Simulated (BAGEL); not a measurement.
# B3LYP/def2-TZVPP (density fitting with qzvpp-jkfit) run of CH3Cl (chloromethane)

What is the energy change on altering one bond length of CH3Cl (chloromethane) at B3LYP/def2-TZVPP (density fitting with qzvpp-jkfit)? 

The results are computed with BAGEL 1.2.2.

5 further runs of the same task are left out: 1 that didn't finish, 4 set aside as unsound or not needed. Runs told in other sessions of the task aren't counted.

**Measured values to compare with.**

NIST CCCBDB quotes, for the gas: dipole moment 1.87 D.

How close the calculation comes is told below.

## Step 1: Starting point

CH3Cl has 5 atoms, charge 0, and is taken as a singlet. As SMILES, `CCl`. The shape is that of a PBE0-D4/def2-TZVP optimisation.

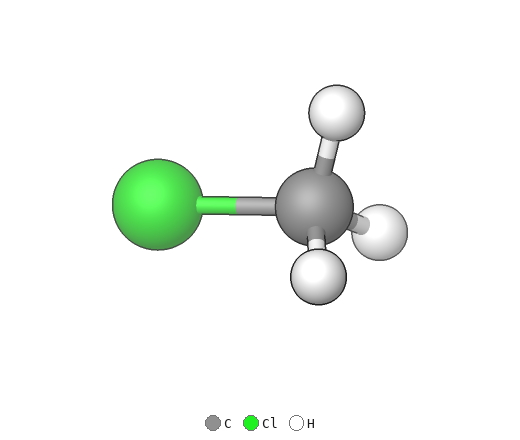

Viewed from a chosen angle; carbon grey, chlorine green, hydrogen white.

## Step 2: The energy at B3LYP/def2-TZVPP (density fitting with qzvpp-jkfit)

input.json reads:

```json
{ "bagel" : [

{
  "title" : "molecule",
  "basis" : "tzvpp",
  "df_basis" : "qzvpp-jkfit",
  "angstrom" : true,
  "geometry" : [
    { "atom" : "C", "xyz" : [   -0.120900,    0.010000,    0.051300 ] },
    { "atom" : "Cl", "xyz" : [    1.469400,   -0.290800,   -0.672500 ] },
    { "atom" : "H", "xyz" : [   -0.284800,   -0.715400,    0.844700 ] },
    { "atom" : "H", "xyz" : [   -0.880000,   -0.097100,   -0.720100 ] },
    { "atom" : "H", "xyz" : [   -0.133800,    1.019700,    0.455100 ] }
  ]
},
{
  "title" : "ks",
  "xc_func" : "b3lyp"
},
{
  "title" : "print",
  "file" : "orbitals.molden",
  "orbitals" : true
}

]}
```

Command:

```console
$ BAGEL_NUM_THREADS=1 BAGEL input.json > input.out
```

What it wrote:

```text
* using 1 threads per process

  ===============================================================
  ===============================================================

  *** Geometry ***

  { "atom" : "C", "xyz" : [     -0.228468,      0.018897,      0.096943 ] },
  { "atom" : "Cl", "xyz" : [      2.776764,     -0.549532,     -1.270841 ] },
  { "atom" : "H", "xyz" : [     -0.538194,     -1.351910,      1.596252 ] },
  { "atom" : "H", "xyz" : [     -1.662959,     -0.183492,     -1.360792 ] },
  { "atom" : "H", "xyz" : [     -0.252845,      1.926954,      0.860014 ] },

  Number of auxiliary basis functions:      257

  Since a DF basis is specified, we compute 2- and 3-index integrals:
    o Being stored without compression. Storage requirement is 0.027 GB

  Number of basis functions:      115
  Number of electrons      :       26

    * METHOD: MOLECULE                             0.16

  *** Kohn-Sham DFT ***

    * Removing 7370 points whose weight is below 1.00e-10
    * Grid points: 67160

  === Nuclear Repulsion ===
    51.5382871537

       - DIIS with orbital gradients will be used.

  === KS iteration (b3lyp / tzvpp) ===
      0       -359.07529724          0.36708665           0.35
      1       -307.85842296          0.23087633           0.35
      2       -319.78935788          0.40906742           0.35
      3       -442.06346961          0.26223569           0.35
      4       -460.43108237          0.21786054           0.35
      5       -468.81691523          0.20290222           0.35
      6       -470.31697317          0.20869652           0.35
      7       -476.00901696          0.18104395           0.35
      8       -498.66725012          0.06141258           0.35
      9       -499.84814411          0.03013647           0.35
     10       -500.12127621          0.01119695           0.35
     11       -500.15730038          0.00169517           0.35
     12       -500.15861837          0.00037843           0.35
     13       -500.15867636          0.00005762           0.35
     14       -500.15867794          0.00000902           0.35
     15       -500.15867797          0.00000140           0.35
     16       -500.15867797          0.00000027           0.35
     17       -500.15867797          0.00000008           0.35
     18       -500.15867797          0.00000002           0.35
     19       -500.15867797          0.00000000           0.35
    * SCF iteration converged.

    * Permanent dipole moment:
           (    0.662434,    -0.125322,    -0.301481) a.u.

    * METHOD: KS                                   7.55

    * METHOD: PRINT                                0.04

  ===============================================================
```

It took 8.1 s on 1 thread of Arm Neoverse N1, shared host; peak memory 0.36 GiB.

## Step 3: The distorted shape, same level

input.json reads:

```json
{ "bagel": [

{
  "title": "molecule",
  "basis": "tzvpp",
  "df_basis": "qzvpp-jkfit",
  "angstrom": true,
  "geometry": [
    { "atom": "C", "xyz": [      -0.038947,       0.372715,      -0.345416 ] },
    { "atom": "Cl", "xyz": [       1.551353,       0.071915,      -1.069216 ] },
    { "atom": "H", "xyz": [      -0.284800,      -0.715400,       0.844700 ] },
    { "atom": "H", "xyz": [      -0.798047,       0.265615,      -1.116816 ] },
    { "atom": "H", "xyz": [      -0.051847,       1.382415,       0.058384 ] }
  ]
},

{
  "title": "ks",
  "xc_func": "b3lyp"
},

{
  "title": "print",
  "file": "orbitals.molden",
  "orbitals": true
}

]}
```

Command:

```console
$ BAGEL_NUM_THREADS=1 BAGEL input.json > input.out
```

What it wrote:

```text
* using 1 threads per process

  ===============================================================
  ===============================================================

  *** Geometry ***

  { "atom" : "C", "xyz" : [     -0.073599,      0.704329,     -0.652742 ] },
  { "atom" : "Cl", "xyz" : [      2.931632,      0.135900,     -2.020525 ] },
  { "atom" : "H", "xyz" : [     -0.538194,     -1.351910,      1.596252 ] },
  { "atom" : "H", "xyz" : [     -1.508090,      0.501940,     -2.110476 ] },
  { "atom" : "H", "xyz" : [     -0.097977,      2.612386,      0.110330 ] },

  Number of auxiliary basis functions:      257

  Since a DF basis is specified, we compute 2- and 3-index integrals:
    o Being stored without compression. Storage requirement is 0.027 GB

  Number of basis functions:      115
  Number of electrons      :       26

    * METHOD: MOLECULE                             0.16

  *** Kohn-Sham DFT ***

    * Removing 6778 points whose weight is below 1.00e-10
    * Grid points: 67752

  === Nuclear Repulsion ===
    49.8780943074

       - DIIS with orbital gradients will be used.

  === KS iteration (b3lyp / tzvpp) ===
      0       -359.59594487          0.36646389           0.35
      1       -310.88120712          0.20988601           0.35
      2       -320.50307310          0.40918267           0.35
      3       -435.75973096          0.27845787           0.35
      4       -451.41297005          0.24088419           0.35
      5       -456.96921099          0.22956190           0.35
      6       -460.60641807          0.22317499           0.35
      7       -411.09994016          0.28643387           0.35
      8       -498.60372216          0.04137965           0.35
      9       -499.45416737          0.03186529           0.35
     10       -500.04347232          0.00800052           0.35
     11       -500.07692238          0.00369736           0.35
     12       -500.08364648          0.00059598           0.35
     13       -500.08386028          0.00024264           0.35
     14       -500.08387907          0.00006868           0.35
     15       -500.08388052          0.00002136           0.35
     16       -500.08388070          0.00000257           0.35
     17       -500.08388070          0.00000031           0.35
     18       -500.08388070          0.00000009           0.35
     19       -500.08388070          0.00000002           0.35
     20       -500.08388070          0.00000002           0.35
     21       -500.08388070          0.00000001           0.36
     22       -500.08388070          0.00000000           0.36
    * SCF iteration converged.

    * Permanent dipole moment:
           (    0.534063,    -0.223961,    -0.126244) a.u.

    * METHOD: KS                                   8.64

    * METHOD: PRINT                                0.04

  ===============================================================
```

Wall time 9 s (1 thread of Arm Neoverse N1, shared host); peak memory 0.36 GiB.

## Step 4: Summary of results

At B3LYP/def2-TZVPP (density fitting with qzvpp-jkfit):

```
                                                         quantity          value
                                        first shape: total energy  -500.15868 Eh
                                       first shape: dipole moment         1.88 D
                                         first shape: HOMO energy       -8.16 eV
                                         first shape: LUMO energy        0.51 eV
                                       first shape: HOMO–LUMO gap        8.66 eV
                                    distorted shape: total energy  -500.08388 Eh
                                   distorted shape: dipole moment         1.51 D
                                     distorted shape: HOMO energy       -7.94 eV
                                     distorted shape: LUMO energy       -1.12 eV
                                   distorted shape: HOMO–LUMO gap        6.82 eV
energy change with the C1–H3 bond stretched from 1.087 to 1.631 Å       2.035 eV
```

What this shows: With the C1–H3 bond stretched from 1.087 to 1.631 Å the energy rises by 2.04 eV (196 kJ/mol). The first shape isn't relaxed at this level, so the change isn't measured from a minimum. Experiment gives 1.87 D for the dipole moment (NIST CCCBDB), so the computed value is within 0.01 D.
